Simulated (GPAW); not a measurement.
# Magnetic state of Sr2CoCu2S2O2 from several starts

A self-consistent run ends on one state, which hangs on the start. Several orders of Sr2CoCu2S2O2 are started in GPAW and their energies compared.

Main program and level: GPAW 26.7.0; PBE with U = 3.5 eV on Co d and U = 6 eV on Cu d; plane waves with GPAW's PAW setups, scalar-relativistic.

**1. The starting structure**

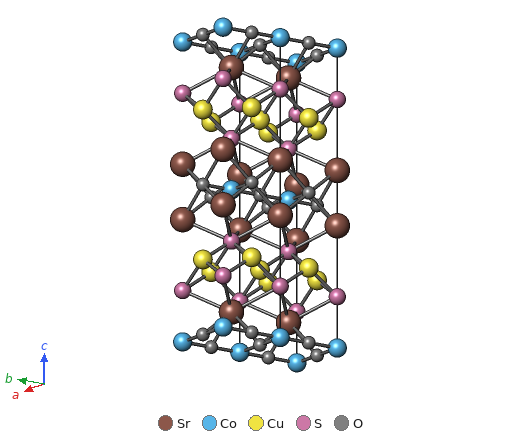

The cell as given, from a free direction (strontium brown, cobalt blue, copper yellow, sulfur pink, oxygen grey). 1×2×1 cells are drawn. This picture shows the conventional cell, with its axes. Some periodic images of atoms are drawn too.

As a file:

```cif
data_structure
_symmetry_space_group_name_H-M 'I4/mmm'
_symmetry_Int_Tables_number 139
_cell_length_a 3.9913
_cell_length_b 3.9913
_cell_length_c 17.7156
_cell_angle_alpha 90.000
_cell_angle_beta 90.000
_cell_angle_gamma 90.000
_cell_volume 282.22
loop_
_atom_site_label
_atom_site_type_symbol
_atom_site_symmetry_multiplicity
_atom_site_Wyckoff_symbol
_atom_site_fract_x
_atom_site_fract_y
_atom_site_fract_z
_atom_site_occupancy
Sr1 Sr 4 e 0.50000 0.50000 0.09233 1
Co1 Co 2 a 0.00000 0.00000 0.00000 1
Cu1 Cu 4 d 0.50000 0.00000 0.25000 1
S1 S 4 e 0.00000 0.00000 0.17119 1
O1 O 4 c 0.50000 0.00000 0.00000 1
```

**2. Order 1, typed as ferro +++**

Parallel moments need no larger cell; this start tests for a ferromagnetic state only. A Hubbard term is added for the open shell, at a value in common use.

order1.py

```python
import json
import numpy as np
from ase import Atoms
from ase.parallel import paropen, parprint
from gpaw import GPAW

atoms = Atoms(['Sr', 'Sr', 'Co', 'Cu', 'Cu', 'S', 'S', 'O', 'O'],
    cell=[[-1.995645, 1.995645, 8.857775],
         [1.995645, -1.995645, 8.857775],
         [1.995645, 1.995645, -8.857775]],
    scaled_positions=[[0.592329, 0.592329, 0.0],
         [0.407671, 0.407671, 0.0],
         [0.0, 0.0, 0.0],
         [0.25, 0.75, 0.5],
         [0.75, 0.25, 0.5],
         [0.171187, 0.171187, 0.0],
         [0.828813, 0.828813, 0.0],
         [0.0, 0.5, 0.5],
         [0.5, 0.0, 0.5]],
    pbc=True,
    magmoms=[0.0, 0.0, 3.0, 1.0, 1.0, 0.0, 0.0, 0.0, 0.0])
atoms.calc = GPAW(mode={'name': 'pw', 'ecut': 700},
    xc='PBE',
    kpts={'size': (8, 8, 8), 'gamma': True},
    occupations={'name': 'fermi-dirac', 'width': 0.05},
    convergence={'density': 1e-05, 'energy': 1e-05},
    maxiter=200,
    setups={'Co': ':d,3.5', 'Cu': ':d,6.0'},
    symmetry={'tolerance': 1e-4},
    txt='order1.txt')
e = atoms.get_potential_energy(force_consistent=True)
res = {'free_energy': e, 'energy_sigma0': atoms.get_potential_energy(), 'fermi_energy': atoms.calc.get_fermi_level()}
res['moments'] = atoms.get_magnetic_moments().tolist()
res['total'] = atoms.get_magnetic_moment()
parprint('site moments (muB):', np.round(res['moments'], 3))
parprint(f"total moment: {res['total']:.3f} muB")
parprint(f'free energy: {e:.6f} eV')
atoms.calc.write('order1.gpw')
with paropen('results.json', 'w') as f:
    json.dump(res, f)
```

Run with:

```bash
$ OMP_NUM_THREADS=1 mpirun -n 4 gpaw python order1.py > order1.log
```

The log of the run:

```text
UserWarning: The angles between your unit-cell vectors are 155.2, 155.2 and 35.3 degrees.  Results may be wrong!  Please Niggli-reduce your unit-cell so that the angles are closer to 90 degrees:

  from ase.build import niggli_reduce
  niggli_reduce(atoms)

UserWarning: The angles between your unit-cell vectors are 155.2, 155.2 and 35.3 degrees.  Results may be wrong!  Please Niggli-reduce your unit-cell so that the angles are closer to 90 degrees:

  from ase.build import niggli_reduce
  niggli_reduce(atoms)

UserWarning: The angles between your unit-cell vectors are 155.2, 155.2 and 35.3 degrees.  Results may be wrong!  Please Niggli-reduce your unit-cell so that the angles are closer to 90 degrees:

  from ase.build import niggli_reduce
  niggli_reduce(atoms)

UserWarning: The angles between your unit-cell vectors are 155.2, 155.2 and 35.3 degrees.  Results may be wrong!  Please Niggli-reduce your unit-cell so that the angles are closer to 90 degrees:

  from ase.build import niggli_reduce
  niggli_reduce(atoms)

site moments (muB): [-1.000e-03 -1.000e-03  2.603e+00  6.000e-03  6.000e-03  1.700e-02
  1.700e-02  7.200e-02  7.200e-02]
total moment: 2.996 muB
free energy: -47.997280 eV

--- order1.txt ---
Input parameters:
  mode=PW(ecut=700),
  convergence={'density': 1e-05, 'energy': 1e-05},
  kpts=MonkhorstPack(size=(8, 8, 8), gamma=True),
  maxiter=200,
  occupations=Occupations(name='fermi-dirac', width=0.05),
  setups={'Co': ':d,3.5', 'Cu': ':d,6.0'},
  symmetry=Symmetry(tolerance=0.0001),
  xc=XC(name='PBE')

Diagonalizing LCAO Hamiltonian
Converting LCAO to pw mode

       S

       Sr

       Sr

         Cu

            Cu
       S

         O
       Co   O

Atoms  # Å, Bohr magnetons
|   | symbol |         x |         y |         z |    initial magnetic moments |
|---|--------|-----------|-----------|-----------|-----------------------------|
| 0 |     Sr |  0.000000 | -0.000000 | 10.493434 | ( 0.0000,  0.0000,  0.0000) |
| 1 |     Sr | -0.000000 |  0.000000 |  7.222116 | ( 0.0000,  0.0000,  0.0000) |
| 2 |     Co |  0.000000 |  0.000000 |  0.000000 | ( 0.0000,  0.0000,  3.0000) |
| 3 |     Cu |  1.995645 |  0.000000 |  4.428888 | ( 0.0000,  0.0000,  1.0000) |
| 4 |     Cu | -0.000000 |  1.995645 |  4.428888 | ( 0.0000,  0.0000,  1.0000) |
| 5 |      S | -0.000000 |  0.000000 |  3.032672 | ( 0.0000,  0.0000,  0.0000) |
| 6 |      S | -0.000000 |  0.000000 | 14.682878 | ( 0.0000,  0.0000,  0.0000) |
| 7 |      O |  1.995645 |  0.000000 |  0.000000 | ( 0.0000,  0.0000,  0.0000) |
| 8 |      O |  0.000000 |  1.995645 |  0.000000 | ( 0.0000,  0.0000,  0.0000) |

Unit cell  # Å
| periodic |         x |         y |         z |  lengths |     angles |
|----------|-----------|-----------|-----------|----------|------------|
|      yes | -1.995645 |  1.995645 |  8.857775 | 9.296525 | 155.208170 |
|      yes |  1.995645 | -1.995645 |  8.857775 | 9.296525 | 155.208170 |
|      yes |  1.995645 |  1.995645 | -8.857775 | 9.296525 |  35.345885 |

Number of symmetries: 16

BZ-sampling:
  Number of BZ points: 512
  Number of IBZ points: 59

  Monkhorst-Pack size: [8, 8, 8]
  Monkhorst-Pack shift: [0.0625, 0.0625, 0.0625]

K-points  # in reciprocal-cell coordinates
|     |                                coordinates |     weight |
|-----|--------------------------------------------|------------|
|   0 | (  0.00000000,   0.00000000,   0.00000000) | 0.00195312 |
|   1 | (  0.12500000,  -0.12500000,   0.00000000) | 0.00781250 |
|   2 | (  0.12500000,  -0.12500000,   0.12500000) | 0.00781250 |
|   3 | (  0.12500000,   0.00000000,   0.00000000) | 0.01562500 |
|   4 | (  0.12500000,   0.12500000,  -0.12500000) | 0.00390625 |
|   5 | (  0.25000000,  -0.25000000,   0.00000000) | 0.00781250 |
|   6 | (  0.25000000,  -0.25000000,   0.12500000) | 0.01562500 |
|   7 | (  0.25000000,  -0.25000000,   0.25000000) | 0.00781250 |
|   8 | (  0.25000000,  -0.12500000,   0.00000000) | 0.03125000 |
|   9 | (  0.25000000,  -0.12500000,   0.12500000) | 0.01562500 |
| ... |                                            |            |
|  58 | (  0.50000000,   0.50000000,   0.50000000) | 0.00195312 |

Plane wave coefficients: 5962
Cutoff: 700.0 eV

Spin-components: 2 (collinear spins)
Bands:           52
Projectors:      48
Spin-degeneracy: 1
Datatype:        complex128

Parallelization:
  kpt:    4
  domain: 1
  band:   1

Density:
  Valence electrons: 75.0
  Components: 2
  Grid points: [60 60 60]
  Charge: 0.0  # |e|

Potential:
  Grid points: [60 60 60]

species:
  Sr:
    name:    Strontium
    Z:       38.0
    valence: 10
    core:    28
    charge:  0.0  # [|e|]
    compensation charges:
      type: gauss
      rc: 0.40  # [Å]
      lmax: 2
    cutoffs:
      filter: 2.39  # [Å]
      core: 1.85  # [Å]
    projectors
    | kind |    occ | energy [eV] | rcut [Å] |
    |------|--------|-------------|----------|
    |   4s |  2.000 |     -40.883 |    1.291 |
    |   5s |  2.000 |      -3.525 |    1.291 |
    |   4p |  6.000 |     -22.826 |    1.291 |
    |    p |        |       4.386 |    1.291 |
    |    d |        |       0.000 |    1.254 |

    Using partial waves for Sr as LCAO basis

  Co:
    name:    Cobalt
    Z:       27.0
    valence: 9
    core:    18
    charge:  0.0  # [|e|]
    Hubbard: {U: 3.5,  # eV
              l: 2,
              scale: True}
    compensation charges:
      type: gauss
      rc: 0.32  # [Å]
      lmax: 2
    cutoffs:
      filter: 1.87  # [Å]
      core: 2.55  # [Å]
    projectors
    | kind |    occ | energy [eV] | rcut [Å] |
    |------|--------|-------------|----------|
    |   4s |  2.000 |      -5.469 |    1.005 |
    |   4p |  0.000 |      -1.277 |    1.058 |
    |   3d |  7.000 |      -8.205 |    1.005 |
    |    s |        |      21.742 |    1.005 |
    |    p |        |      25.934 |    1.058 |
    |    d |        |      19.007 |    1.005 |

    Using partial waves for Co as LCAO basis

  Cu:
    name:    Copper
    Z:       29.0
    valence: 11
    core:    18
    charge:  0.0  # [|e|]
    Hubbard: {U: 6.0,  # eV
              l: 2,
              scale: True}
    compensation charges:
      type: gauss
      rc: 0.33  # [Å]
      lmax: 2
    cutoffs:
      filter: 2.06  # [Å]
      core: 2.43  # [Å]
    projectors
    | kind |    occ | energy [eV] | rcut [Å] |
    |------|--------|-------------|----------|
    |   4s |  1.000 |      -4.609 |    1.164 |
    |   4p |  0.000 |      -0.698 |    1.164 |
    |   3d | 10.000 |      -5.039 |    1.058 |
    |    s |        |      22.603 |    1.164 |
    |    p |        |      26.513 |    1.164 |
    |    d |        |      22.172 |    1.058 |

    Using partial waves for Cu as LCAO basis

  S:
    name:    Sulfur
    Z:       16.0
    valence: 6
    core:    10
    charge:  0.0  # [|e|]
    compensation charges:
      type: gauss
      rc: 0.24  # [Å]
      lmax: 2
    cutoffs:
      filter: 1.77  # [Å]
      core: 1.66  # [Å]
    projectors
    | kind |    occ | energy [eV] | rcut [Å] |
    |------|--------|-------------|----------|
    |   3s |  2.000 |     -17.254 |    0.974 |
    |   3p |  4.000 |      -7.008 |    0.979 |
    |    s |        |       9.957 |    0.974 |
    |    p |        |      20.203 |    0.979 |
    |    d |        |       0.000 |    0.900 |

    Using partial waves for S as LCAO basis

  O:
    name:    Oxygen
    Z:       8.0
    valence: 6
    core:    2
    charge:  0.0  # [|e|]
    compensation charges:
      type: gauss
      rc: 0.21  # [Å]
      lmax: 2
    cutoffs:
      filter: 1.17  # [Å]
      core: 0.83  # [Å]
    projectors
    | kind |    occ | energy [eV] | rcut [Å] |
    |------|--------|-------------|----------|
    |   2s |  2.000 |     -23.961 |    0.688 |
    |   2p |  4.000 |      -9.029 |    0.598 |
    |    s |        |       3.251 |    0.688 |
    |    p |        |      18.182 |    0.598 |
    |    d |        |       0.000 |    0.619 |

    Using partial waves for O as LCAO basis

Reference energy: -326736.098001  # eV

eigensolver:
  PPCG
  Converge bands: occupied
  niter=2

density mixing:
  MSR1-Mixer
  Pratt-step length: 0.05
  Maximum mixing coefficient: 0.75
  Old densities: 10
  SVD Regularization: 0.005
  Good broyden scale: 1.0
  Trust region scale: 1.0
  Backstep threshold: 4.0
  History deletion threshold: 6.0
  Fourier metric: weight=20.0, sigma=0.015

occupation numbers:
  Fermi-Dirac:
    width: 0.0500  # eV

poisson solver:
  ecut: 5600.0  # eV

xc functional:
  name: PBE with 2 nearest neighbor stencil

convergence criteria:
- Maximum integral of absolute [dens]ity change: 1e-05 electrons / valence electron
- Maximum [total energy] change in last 3 cyles: 1e-05 eV / valence electron
- Maximum integral of absolute [eigenst]ate change: 4e-08 eV^2 / valence electron
maximum number of iterations: 200

SCF iterations
|iter     |      energy | eigst |  dens |  magmom |
|---------|-------------|-------|-------|---------|
|iter:   1|       0s |  -49.385304 | +0.30 |       |  +4.9934|
|iter:   2|      57s |  -48.207570 | -1.00 | -0.96 |  +4.8826|
|iter:   3|     115s |  -46.920747 | -1.30 | -1.05 |  +4.6349|
|iter:   4|     172s |  -46.723232 | -1.07 | -1.15 |  +4.2078|
|iter:   5|     230s |  -46.880664 | -2.24 | -1.28 |  +3.9753|
|iter:   6|     288s |  -47.501758 | -2.12 | -1.37 |  +3.3673|
|iter:   7|     345s |  -47.919879 | -2.31 | -1.65 |  +2.8478|
|iter:   8|     403s |  -47.973743 | -2.83 | -2.10 |  +2.8331|
|iter:   9|     461s |  -47.996029 | -3.34 | -2.33 |  +2.9241|
|iter:  10|     520s |  -47.997047 | -4.20 | -2.67 |  +2.9700|
|iter:  11|     583s |  -47.997191 | -4.79 | -2.97 |  +2.9855|
|iter:  12|     643s |  -47.997109c| -4.30 | -3.16 |  +3.0103|
|iter:  13|     709s |  -47.997043c| -5.20 | -3.23 |  +2.9993|
|iter:  14|     774s |  -47.997050c| -6.38 | -3.81 |  +2.9960|
|iter:  15|     832s |  -47.997050c| -7.18 | -4.19 |  +2.9958|
|iter:  16|     876s |  -47.997050c| -7.67c| -4.62 |  +2.9960|
|iter:  17|     904s |  -47.997050c| -7.97c| -5.11c|  +2.9960|

Converged in 17 steps
Energy contributions relative to reference atoms: (reference = -326736.098001)

Energy contributions:
  Kinetic:         111.570944
  Coulomb:         -96.314105
  Zero:             -0.283302
  External:          0.000000
  Xc:              -62.970359
  Entropy:          -0.000459
  Spinorbit:         0.000000
  ----------------------------
  Free energy:     -47.997280
  Extrapolated:    -47.997050

dipole moment: (-33.745146, -33.745146, 52.976253)  # |e|*Ang

Total magnetic moment: (0.000000, 0.000000, 2.995976)

Local magnetic moments
|        x |        y |         z |
|----------|----------|-----------|
| 0.000000 | 0.000000 | -0.001081 |  # Sr   0
| 0.000000 | 0.000000 | -0.001081 |  # Sr   1
| 0.000000 | 0.000000 |  2.602764 |  # Co   2
| 0.000000 | 0.000000 |  0.005932 |  # Cu   3
| 0.000000 | 0.000000 |  0.005932 |  # Cu   4
| 0.000000 | 0.000000 |  0.016848 |  # S    5
| 0.000000 | 0.000000 |  0.016848 |  # S    6
| 0.000000 | 0.000000 |  0.071704 |  # O    7
| 0.000000 | 0.000000 |  0.071704 |  # O    8

Fermi level: 8.414
Eigenvalues  # (at kpt = [0.000, 0.000, 0.000])
| band index |      eig [eV] | occ [0-1] |      eig [eV] | occ [0-1] |
|------------|---------------|-----------|---------------|-----------|
|          0 |       -27.066 |     1.000 |       -27.067 |     1.000 |
|        ... |               |           |               |           |
|         30 |         4.454 |     1.000 |         5.335 |     1.000 |
|         31 |         4.605 |     1.000 |         5.416 |     1.000 |
|         32 |         4.848 |     1.000 |         5.416 |     1.000 |
|         33 |         4.848 |     1.000 |         6.365 |     1.000 |
|         34 |         5.226 |     1.000 |         6.587 |     1.000 |
|         35 |         5.226 |     1.000 |         6.587 |     1.000 |
|         36 |         6.326 |     1.000 |         8.359 |     0.750 |
|         37 |         6.565 |     1.000 |         8.729 |     0.002 |
|         38 |         6.565 |     1.000 |         9.689 |     0.000 |
|         39 |         8.741 |     0.001 |         9.851 |     0.000 |
|         40 |         9.815 |     0.000 |         9.921 |     0.000 |
|         41 |         9.901 |     0.000 |         9.998 |     0.000 |
|         42 |         9.988 |     0.000 |        10.258 |     0.000 |
|         43 |        10.933 |     0.000 |        11.593 |     0.000 |
|         44 |        12.687 |     0.000 |        13.153 |     0.000 |
|         45 |        13.187 |     0.000 |        13.245 |     0.000 |
|        ... |               |           |               |           |
|         51 |        14.550 |     0.000 |        14.574 |     0.000 |

No gap
No difference between direct/indirect transitions
```

Run time: 17 min. Hardware: 4 MPI ranks of Arm Neoverse V1, shared host; peak memory 3.8 GiB.

The program warns that the cell vectors are strongly skewed. A reduced cell would be the safer input.

Spin moment in the augmentation sphere by atom:

```tsv
atom	spin moment in the augmentation sphere (μB)
Sr1	0.00
Sr2	0.00
Co3	2.60
Cu4	0.01
Cu5	0.01
S6	0.02
S7	0.02
O8	0.07
O9	0.07
```

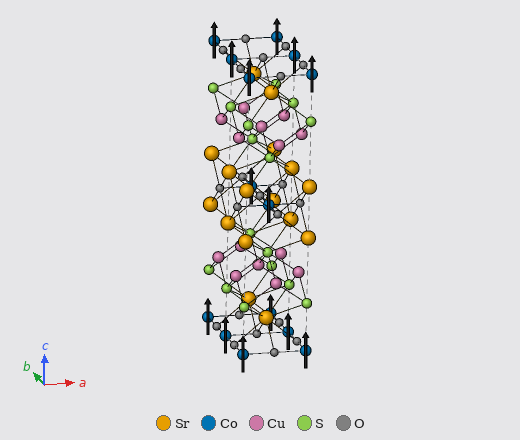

Spin moment in the augmentation sphere as arrows, the longest 2.60 μB. Up and down stand for the sign. Arrows give size and sign along the axis of quantisation, drawn up and down the page. 1×2×1 conventional cells are drawn. Some periodic images of atoms are drawn too.

This step gave:

```yaml
magnetization: 2.996 μB
final_state: ferromagnetic
```

The moments seeded on 2 Cu atoms fell under 0.15 μB.

After 17 cycles the largest moment stands at 2.60 μB.

(Continued in part 2 of 2.)

[Logs and program files are shortened in this print: banners, set-up blocks, solver, clock and traceback lines can be left out without a mark of their own.]

[Logs are printed without paths, hosts, clocks, repeated set-up lines and the standing remarks that a program may print on its own settings, such as how far it seeks lower states.]

[Hosts, paths, dates, database ids (printed as entryN), source tags and the programs' standing remarks are cut or masked in the printed files.]

[Where a cell is said to come from a database of computed structures, the database is the Materials Project.]
